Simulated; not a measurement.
# NiO: a changed input and its effect

System: NiO (Fm-3m, 2 atoms in the cell).
Method of run 1: DFT, PBE+U, PAW, plane waves, scalar-relativistic, Ueff = 6.2 eV on Ni d, spin-polarised.

The structure derives from an entry of the Crystallography Open Database. Text and figures count atoms from 1; the logs count them from 0 in places.

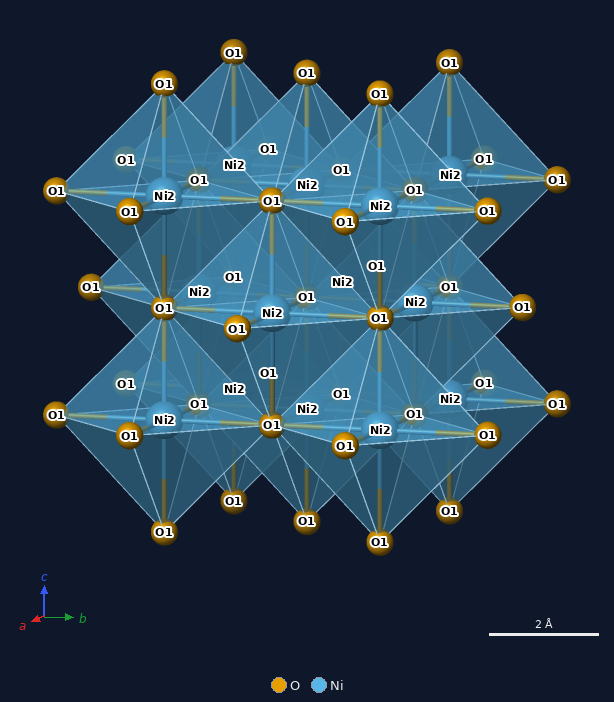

**Figure 1.** The structure as given in the input (polyhedral view of the cell 4 times as large as that of the calculation, set on its symmetry axes, seen slightly off an axis; polyhedra are completed across the faces of the cell; atoms are numbered from 1 in the order of the input).

The input, run 1:
```yaml
crystal:
  lattice:
    - [0.0, 2.08855, 2.08855]
    - [2.08855, 0.0, 2.08855]
    - [2.08855, 2.08855, 0.0]
  atoms:
    - { symbol: O, position: [0.5, 0.5, 0.5] }
    - { symbol: Ni, position: [0.0, 0.0, 0.0], spin: 2.0 }
magnetization:
  spin_polarized: true
hamiltonian:
  xc: pbe
  pseudopotentials: { kind: paw }
  hubbard: { sites: [{ species: Ni, l: d, u_eff: 6.2 }] }
basis:
  ecutwfc: 420
kpoints:
  mp_grid: { grid: [8, 8, 8] }
scf:
  occupations: { method: fermi_dirac, width: 0.02 }
  lower_state_search: "off"
output:
  forces: true
  stress: true
```

Hardware: 2 threads of an Arm (aarch64) CPU, shared host.

Output, shortened to warnings, some set-up lines, iterations and results (run 1):
```
Basis set: ecut = 420 eV, 339 PW (Γ), exchange–correlation on 40×40×40 points (8 copies of the dense FFT grid, shifted against one another)
Symmetry: 48 space group operations
k-points: 29 of 512
Initial density: superposition of atomic densities (chi_scale 0.1, normalization cell, long waves kept (reshape's long-wave potential 0.00 eV rms))
[...]
SCF iter   1: F=—  HF=-6405.683881 eV  |F-HF|=—  |Δ(HF+E_count)|=         —  Δρ=4.01e-1 (↑1.07e-1 ↓4.01e-1)  dr2=3.20e1  dr2_m=4.94e0  M=0.536 μB ∫|m|=0.536 μB  β_m=0.30  …
SCF iter   2: F=—  HF=-6406.519950 eV  |F-HF|=—  |Δ(HF+E_count)|=   8.36e-1  Δρ=2.08e-1 (↑1.88e-1 ↓2.08e-1)  dr2=1.93e1  dr2_m=2.74e-1  M=2.059 μB ∫|m|=2.103 μB  β_m=0.30  …
SCF iter   3: F=—  HF=-6403.442109 eV  |F-HF|=—  |Δ(HF+E_count)|=    3.08e0  Δρ=7.94e-2 (↑6.99e-2 ↓7.94e-2)  dr2=1.69e0  dr2_m=2.64e-1  M=2.000 μB ∫|m|=2.010 μB  β_m=0.30  …
SCF iter   4: F=—  HF=-6403.869545 eV  |F-HF|=—  |Δ(HF+E_count)|=   4.27e-1  Δρ=6.21e-2 (↑1.68e-2 ↓6.21e-2)  dr2=1.81e-1  dr2_m=1.91e-1  M=1.998 μB ∫|m|=2.001 μB  β_m=0.35  …
SCF iter   5: F=—  HF=-6404.272433 eV  |F-HF|=—  |Δ(HF+E_count)|=   4.03e-1  Δρ=3.68e-2 (↑2.02e-2 ↓3.68e-2)  dr2=1.47e-1  dr2_m=5.96e-2  M=2.000 μB ∫|m|=2.006 μB  β_m=0.53  …
SCF iter   6: F=—  HF=-6404.676708 eV  |F-HF|=—  |Δ(HF+E_count)|=   4.04e-1  Δρ=1.22e-2 (↑3.33e-3 ↓1.22e-2)  dr2=1.41e-2  dr2_m=9.83e-3  M=2.000 μB ∫|m|=2.008 μB  β_m=0.72  …
SCF iter   7: F=—  HF=-6404.680578 eV  |F-HF|=—  |Δ(HF+E_count)|=   3.87e-3  Δρ=5.98e-3 (↑2.63e-3 ↓5.98e-3)  dr2=5.70e-3  dr2_m=1.20e-3  M=2.000 μB ∫|m|=2.007 μB  β_m=0.63  …
SCF iter   8: F=—  HF=-6404.679589 eV  |F-HF|=—  |Δ(HF+E_count)|=   9.88e-4  Δρ=2.26e-3 (↑4.03e-4 ↓2.26e-3)  dr2=5.78e-4  dr2_m=2.81e-4  M=2.000 μB ∫|m|=2.007 μB  β_m=0.81  …
SCF iter   9: F=—  HF=-6404.679740 eV  |F-HF|=—  |Δ(HF+E_count)|=   1.50e-4  Δρ=2.36e-4 (↑2.15e-4 ↓2.36e-4)  dr2=6.85e-7  dr2_m=8.25e-6  M=2.000 μB ∫|m|=2.007 μB  β_m=0.91  …
SCF iter  10: F=—  HF=-6404.679751 eV  |F-HF|=—  |Δ(HF+E_count)|=   1.13e-5  Δρ=3.59e-5 (↑3.55e-5 ↓3.59e-5)  dr2=4.48e-8  dr2_m=2.03e-7  M=2.000 μB ∫|m|=2.006 μB  β_m=0.95  …
SCF iter  11: F=-6404.679751 eV  HF=-6404.679751 eV  |F-HF|=1.11e-8  |Δ(HF+E_count)|=   1.08e-7  Δρ=8.23e-6 (↑3.09e-6 ↓8.23e-6)  dr2=1.28e-8  dr2_m=2.06e-9  M=2.000 μB …
SCF iter  12: F=-6404.679751 eV  HF=-6404.679751 eV  |F-HF|=1.65e-10  |Δ(HF+E_count)|=   2.06e-9  Δρ=1.11e-6 (↑2.37e-7 ↓1.11e-6)  dr2=2.22e-10  dr2_m=3.97e-11  M=2.000 μB …
SCF 1 converged in 12 iterations: F = -6404.679751 eV  dr2 = 2.22e-10
SCF converged after 12 iterations
an eigenvalue changed by more than its tolerance at an iteration that met the thresholds in force, so the SCF went on 1 time: the last check found none over its tolerance
Magnetization: 2.0000 μB (13.0000 up, 11.0000 down)
Absolute magnetization: 2.0053 μB (∫|ρ↑−ρ↓|, with the PAW one-centre terms)
Spin contamination: 0.0015 ħ² per cell (⟨S²⟩ above its minimum at these occupations)
Per-site moments (μB) at R_I (Å): [(0.20382603096806887, 0.8615268750000001), (1.7212802925972628, 0.8615268750000001)]
Free energy (F): -6404.679751 eV
Harris-Foulkes:  -6404.679751 eV  (|F-HF|=1.65e-10)
Internal energy: -6404.679751 eV  (E = F + TS)
E sigma→0 (E₀):  -6404.679751 eV
Fermi energy:    14.872480 eV
--- Per-component energies (eV) ---
  E_band       = -357.740128
  E_kinetic    = 450.311442
  E_local      = -3987.130123  (includes V_loc(G=0)·N_el)
  E_nonlocal   = 690.012167
  E_hartree    = 1637.380900
  E_xc         = -156.258237
  E_vxc        = -200.443287  (∫ρ·V_xc dr)
  E_hubbard    = 0.758564  (on-site DFT+U / exact-exchange correction)
  E_vhub       = -24.045510  (the Hubbard potential's part of the band-sum identity)
  E_paw        = -1789.085970  (= ΣΔE_a)
  E_vpaw       = -561.210731  (= ΣTr[D̂ρ^β])
  E_aug_tail   = 0.003211  (compensation charges beyond the density's cutoff)
  E_ewald      = -3250.671704
  E_smearing   = -0.000000  (= −TS)
  E_closure    = 0.000000  (closes the sum)
  Σ components = -6404.679751   (vs F -6404.679751, Δ=0.00e0)
--- Forces (eV/Å), atoms counted from 1 ---
  atom   1  O      0.00000000    -0.00000000     0.00000000
  atom   2  Ni    -0.00000000     0.00000000    -0.00000000
  max |Σ_I F_I| component: 1.68e-29 eV/Å
--- Stress (GPa, compression-positive) ---
       13.428436      -0.000000       0.000000
        0.000000      13.428436       0.000000
        0.000000      -0.000000      13.428436
  P = ⅓ Tr σ = 13.4284 GPa (134.284 kbar)
Occupation matrices written to [file]
```

The input of run 2 differs as follows (lines with − go, lines with + come):
```diff
+  initial_magnetization: 2
+  spin_locking: { lock_magnetization: hard }
+  max_iter: 150
```

Predict how the results change.

The total moment is fixed by the input in run 2, so the state need not be the lowest. The energy is the same within 0.01 meV per atom. The SCF takes 11 iterations against 12.

Output, shortened to warnings, some set-up lines, iterations and results (run 2):
```
Warning: output.stress: scf.convergence.dr2_threshold = 1e-7 eV (the SCF's general default) is looser than the 2e-10 eV advised for a printed stress (1e-10 eV for each atom of the cell: 2). What an SCF threshold leaves in a stress goes as its square root, and in the free energy as the threshold itself, and one threshold admits the most on a small cell: of the crystals measured, under no hybrid …
Basis set: ecut = 420 eV, 339 PW (Γ), exchange–correlation on 40×40×40 points (8 copies of the dense FFT grid, shifted against one another)
Symmetry: 48 space group operations
k-points: 29 of 512
Initial density: superposition of atomic densities (chi_scale 0.1, normalization cell, long waves kept (reshape's long-wave potential 0.00 eV rms))
[...]
SCF iter   1: F=—  HF=-6404.898575 eV  |F-HF|=—  |Δ(HF+E_count)|=         —  Δρ=3.66e-1 (↑7.48e-2 ↓3.66e-1)  dr2=2.57e1  dr2_m=3.90e0  M=2.000 μB ∫|m|=2.000 μB  β_m=0.30  …
SCF iter   2: F=—  HF=-6402.449707 eV  |F-HF|=—  |Δ(HF+E_count)|=    2.45e0  Δρ=7.31e-2 (↑4.04e-2 ↓7.31e-2)  dr2=3.77e-1  dr2_m=2.51e-1  M=2.000 μB ∫|m|=2.002 μB  β_m=0.30  …
SCF iter   3: F=—  HF=-6403.081871 eV  |F-HF|=—  |Δ(HF+E_count)|=   6.32e-1  Δρ=6.67e-2 (↑2.44e-2 ↓6.67e-2)  dr2=2.11e-1  dr2_m=2.02e-1  M=2.000 μB ∫|m|=2.005 μB  β_m=0.38  …
SCF iter   4: F=—  HF=-6404.489096 eV  |F-HF|=—  |Δ(HF+E_count)|=    1.41e0  Δρ=5.01e-2 (↑9.58e-3 ↓5.01e-2)  dr2=3.15e-1  dr2_m=8.57e-2  M=2.000 μB ∫|m|=2.008 μB  β_m=0.58  …
SCF iter   5: F=—  HF=-6404.677247 eV  |F-HF|=—  |Δ(HF+E_count)|=   1.88e-1  Δρ=1.90e-2 (↑2.24e-3 ↓1.90e-2)  dr2=4.77e-2  dr2_m=1.77e-2  M=2.000 μB ∫|m|=2.007 μB  β_m=0.79  …
SCF iter   6: F=—  HF=-6404.677596 eV  |F-HF|=—  |Δ(HF+E_count)|=   3.49e-4  Δρ=7.66e-3 (↑9.13e-4 ↓7.66e-3)  dr2=5.90e-3  dr2_m=2.93e-3  M=2.000 μB ∫|m|=2.007 μB  β_m=0.90  …
SCF iter   7: F=—  HF=-6404.679995 eV  |F-HF|=—  |Δ(HF+E_count)|=   2.40e-3  Δρ=1.37e-3 (↑1.34e-3 ↓1.37e-3)  dr2=7.19e-4  dr2_m=1.84e-6  M=2.000 μB ∫|m|=2.007 μB  β_m=0.74  …
SCF iter   8: F=—  HF=-6404.679759 eV  |F-HF|=—  |Δ(HF+E_count)|=   2.36e-4  Δρ=3.71e-4 (↑2.88e-4 ↓3.71e-4)  dr2=1.35e-5  dr2_m=1.35e-5  M=2.000 μB ∫|m|=2.007 μB  β_m=0.76  …
SCF iter   9: F=—  HF=-6404.679751 eV  |F-HF|=—  |Δ(HF+E_count)|=   8.40e-6  Δρ=8.69e-5 (↑1.96e-5 ↓8.69e-5)  dr2=8.61e-7  dr2_m=3.73e-7  M=2.000 μB ∫|m|=2.006 μB  β_m=0.84  …
SCF iter  10: F=—  HF=-6404.679751 eV  |F-HF|=—  |Δ(HF+E_count)|=   1.09e-7  Δρ=3.07e-5 (↑6.27e-6 ↓3.07e-5)  dr2=1.65e-7  dr2_m=3.09e-8  M=2.000 μB ∫|m|=2.006 μB  β_m=0.92  …
SCF iter  11: F=-6404.679751 eV  HF=-6404.679751 eV  |F-HF|=9.22e-9  |Δ(HF+E_count)|=   2.27e-8  Δρ=7.35e-6 (↑2.39e-6 ↓7.35e-6)  dr2=1.11e-8  dr2_m=1.39e-9  M=2.000 μB …
SCF 1 converged in 11 iterations: F = -6404.679751 eV  dr2 = 1.11e-8
SCF converged after 11 iterations
Stability checked in part: among states of this total moment the steps that led to this state did not find it unstable. No probe was made; neither looks for a lower state of another moment (fixed_total_moment; see scf.lower_state_search)
Magnetization: 2.0000 μB (13.0000 up, 11.0000 down)
Absolute magnetization: 2.0053 μB (∫|ρ↑−ρ↓|, with the PAW one-centre terms)
Spin contamination: 0.0015 ħ² per cell (⟨S²⟩ above its minimum at these occupations)
Per-site moments (μB) at R_I (Å): [(0.20382758675001153, 0.8615268750000001), (1.7212821621514858, 0.8615268750000001)]
Free energy (F): -6404.679751 eV
Harris-Foulkes:  -6404.679751 eV  (|F-HF|=9.22e-9)
Internal energy: -6404.679751 eV  (E = F + TS)
E sigma→0 (E₀):  -6404.679751 eV
Fermi energy:    14.872498 (↑ 14.901618, ↓ 14.202538) eV
--- Per-component energies (eV) ---
  E_band       = -357.738403
  E_kinetic    = 450.312098
  E_local      = -3987.126382  (includes V_loc(G=0)·N_el)
  E_nonlocal   = 690.011198
  E_hartree    = 1637.377608
  E_xc         = -156.258430
  E_vxc        = -200.443536  (∫ρ·V_xc dr)
  E_hubbard    = 0.758557  (on-site DFT+U / exact-exchange correction)
  E_vhub       = -24.045521  (the Hubbard potential's part of the band-sum identity)
  E_paw        = -1789.085906  (= ΣΔE_a)
  E_vpaw       = -561.211286  (= ΣTr[D̂ρ^β])
  E_aug_tail   = 0.003211  (compensation charges beyond the density's cutoff)
  E_ewald      = -3250.671704
  E_smearing   = -0.000000  (= −TS)
  E_closure    = 0.000000  (closes the sum)
  Σ components = -6404.679751   (vs F -6404.679751, Δ=0.00e0)
--- Forces (eV/Å), atoms counted from 1 ---
  atom   1  O      0.00000000    -0.00000000    -0.00000000
  atom   2  Ni    -0.00000000     0.00000000     0.00000000
  max |Σ_I F_I| component: 1.10e-29 eV/Å
--- Stress (GPa, compression-positive) ---
       13.427920       0.000000      -0.000000
        0.000000      13.427920      -0.000000
        0.000000       0.000000      13.427920
  P = ⅓ Tr σ = 13.4279 GPa (134.279 kbar)
Occupation matrices written to [file]
```

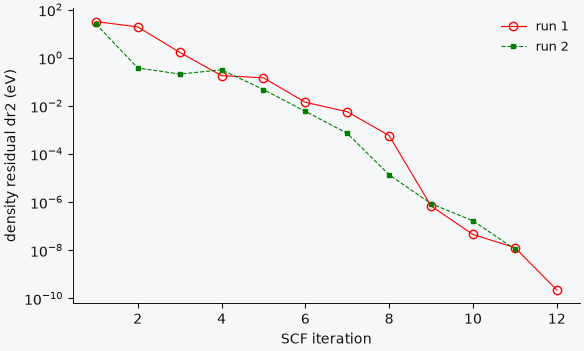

**Figure 2.** Convergence of the two runs: density residual dr2 against the SCF iteration. Run 1 takes 12 iterations in all, and run 2 takes 11.

The two runs side by side:

| quantity | run 1 | run 2 |
| --- | --- | --- |
| outcome | converged | converged |
| free energy per atom (eV) | −3202.3399 | −3202.3399 |
| net moment of the cell (μB) | 2.00 | 2.00 |
| absolute moment of the cell (μB) | 2.01 | 2.01 |
| pressure (GPa) | 13.43 | 13.43 |
| largest force (eV/Å) | 0.000 | 0.000 |
| SCF iterations | 12 | 11 |
| irreducible k-points | 29 | 29 |
| plane waves at Γ | 339 | 339 |
| wall time (shared host) | 1.9 s | 1.2 s |

For both runs: The cell is under a pressure of 13.4 GPa at this level, so it is not at its equilibrium volume. For run 2: Warnings: the SCF threshold is looser than advised for the printed stress.
